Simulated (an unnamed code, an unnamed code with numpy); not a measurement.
# Carriers in TiO2, part 6 of 6

Aim: where do the bands of TiO2 have their extrema, how heavy are electrons and holes, and what Seebeck coefficient follows?

unnamed code; DFT PBEsol, scalar-relativistic, plane waves, PAW; PAW set soft_1.

So far, gap on the ground-state mesh (eV): step 2 (a first look on a coarse mesh) 2.85; step 3 (relaxing cell and atoms) 2.32; step 4 (relaxing cell and atoms, k-mesh 4×4×6, smearing width 0.02 eV) 2.39; step 9 (k-mesh 4×4×6, smearing width 0.01 eV, other band count) 2.39.

## (10) Transport from the interpolated bands (continued)

Mean of the diagonal. Table of Seebeck coefficient by p-type doping:

```csv
p-type doping (cm^-3),300 K (μV/K),600 K (μV/K),900 K (μV/K)
1.0e17,803,925,993
1.0e18,605,727,795
3.0e18,510,632,700
1.0e19,408,529,596
3.0e19,317,435,502
1.0e20,224,335,400
3.0e20,154,248,308
1.0e21,92.3,164,215
```

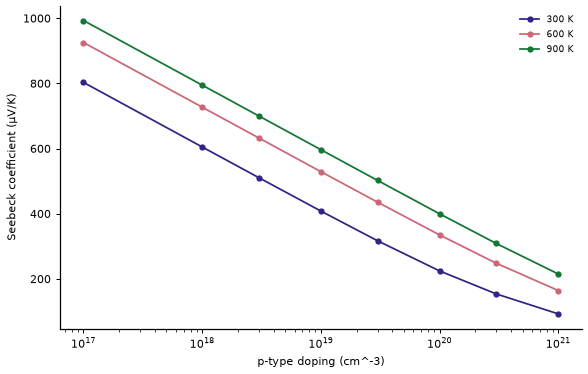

Seebeck coefficient, plotted against p-type doping.

The density of states has structure finer than the step of the table below, so its rows give means over 0.25 eV, whole bins alone (the curve runs from -1.5 to 3.88 eV). Peaks (eV: height): -1.140: 12.8, -0.760: 18.8, -0.520: 12.0, 2.560: 15.5, 3.320: 17.4, 3.460: 12.8, 3.740: 20.8.

Density of states against energy, zero at the valence-band maximum; means over each step:

```
energy (eV)  density of states (states/eV/cell)
      -1.25                                9.13
      -1.00                                9.70
      -0.75                                12.1
      -0.50                                9.86
      -0.25                                4.16
       0.00                               0.447
       0.25                                   0
       0.50                                   0
       0.75                                   0
       1.00                                   0
       1.25                                   0
       1.50                                   0
       1.75                                   0
       2.00                                   0
       2.25                                   0
       2.50                                5.00
       2.75                                5.71
       3.00                                9.51
       3.25                                12.8
       3.50                                10.6
       3.75                                12.1
```

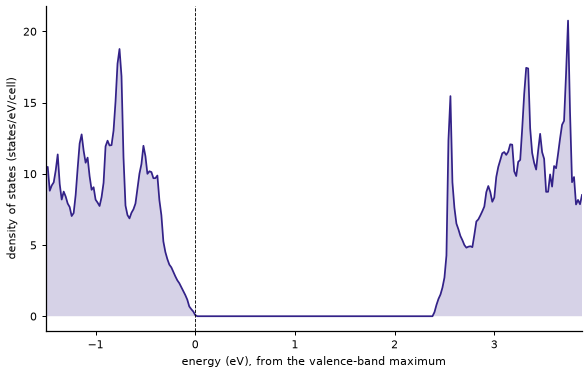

Density of states, plotted against energy.

Settings: bands on 8×8×12 points, 918 star functions (5 a point), sums on 48×48×70; no shift of the gap.

The thermal density-of-states mass of electrons, 3.4 mₑ, differs from 2.9 mₑ from the curvature and the valley count: higher valleys or non-parabolic bands add states within kT.

## (11) Outcome

```
gap                                                      : 2.395 eV, indirect
valence-band maximum                                     : Z
conduction-band minimum                                  : U
electron masses (mₑ)                                     : 1.67, 2.79, 5.17
hole masses (mₑ)                                         : 0.982, 2.12, 2.97
Seebeck coefficient at 300 K, n-type 1e19 cm⁻³ (x, y, z) : -489, -452, -440 µV/K
Seebeck coefficient at 300 K, p-type 1e19 cm⁻³ (x, y, z) : 393, 410, 421 µV/K
```

**Reading.** TiO2 has an indirect gap of 2.40 eV at this level, from Z to U, with conductivity masses of 2.6 mₑ (from the curvature) for electrons and 1.6 mₑ for holes. The thermal electron mass at 300 K is 3.3 mₑ, far from the curvature value, so the band is not a simple parabola over kT or further valleys take part. The conduction valley is strongly anisotropic: its heaviest mass is 3.1 times its lightest. A second conduction valley lies only 0.116 eV higher and fills at high doping or temperature. At 1e20 cm⁻³ and 300 K the power factor over τ is larger for holes, by a factor of 1.3; equal relaxation times are assumed, which favours heavy bands. Between 1e17 and 1e18 cm⁻³ the Seebeck coefficient of holes falls by 198 µV/K, the (k/e) ln 10 = 198 µV/K a decade of a non-degenerate gas. At 300 K and 1e18 cm⁻³ the holes give a Lorenz number of 2.19e-8 V²/K², against 1.86e-8 for one parabolic band: non-parabolic or further bands raise it, and so does an edge that the interpolation resolves poorly, so the value is rough. At 300 K and 1e18 cm⁻³ the electrons give a Lorenz number of 2.16e-8 V²/K², against 1.86e-8 for one parabolic band: non-parabolic or further bands raise it, and so does an edge that the interpolation resolves poorly, so the value is rough. Semilocal functionals usually give gaps that are too small, and light masses that are too light along with them. Principal masses come from a fit over all directions and scatter against single directions by up to about 15 % where the bands are not parabolic. The PAW files were made for PBE, whichever functional acts on the valence electrons.

Measured cost of this study's runs, whether or not they are used above (unnamed code, TiO2, 12 atoms, cutoff 600 eV), all on 4 threads of Arm Neoverse V1, shared host:

| run | level | k-mesh | dense mesh | runs | wall time |
| --- | --- | --- | --- | --- | --- |
| SCF | PBEsol | 4×4×2 | – | 1 | 16 s |
| cell relaxation | PBEsol | 4×4×2 | – | 1 | 9.5 min |
| cell relaxation | PBEsol | 4×4×6 | – | 2 | 35 s to 2.1 min each |
| SCF, dense-mesh levels and bands, from a saved state | PBEsol | 4×4×6 | 8×8×12 | 1 | 79 s |
| SCF and states at listed k-points, from a saved state | PBEsol | 4×4×6 | – | 3 | 22 s to 1.8 min each |
| relaxation of atoms and states at listed k-points | PBEsol | 4×4×6 | – | 8 | 53 to 64 s each |
| DFPT phonons | PBEsol | 4×4×6 | – | 1 | 11 min |
| SCF | r2SCAN | 4×4×6 | – | 1 | 24 s |
| SCF, dense-mesh levels and bands, from a saved state | r2SCAN | 4×4×6 | 8×8×10 | 1 | 1.7 min |
| SCF and states at listed k-points, from a saved state | r2SCAN | 4×4×6 | – | 1 | 2 min |

Each time is that of one step. Some steps read the files of earlier runs, which need not all be listed here.

[Launcher and loader lines and one remark on files are left out of these logs.]

[Logs are printed without paths, hosts, clocks, repeated set-up lines and the standing remarks that a program may print on its own settings, such as how far it seeks lower states.]

[Hosts, paths, dates, database ids (printed as entryN), source tags and the programs' standing remarks are cut or masked in the printed files.]
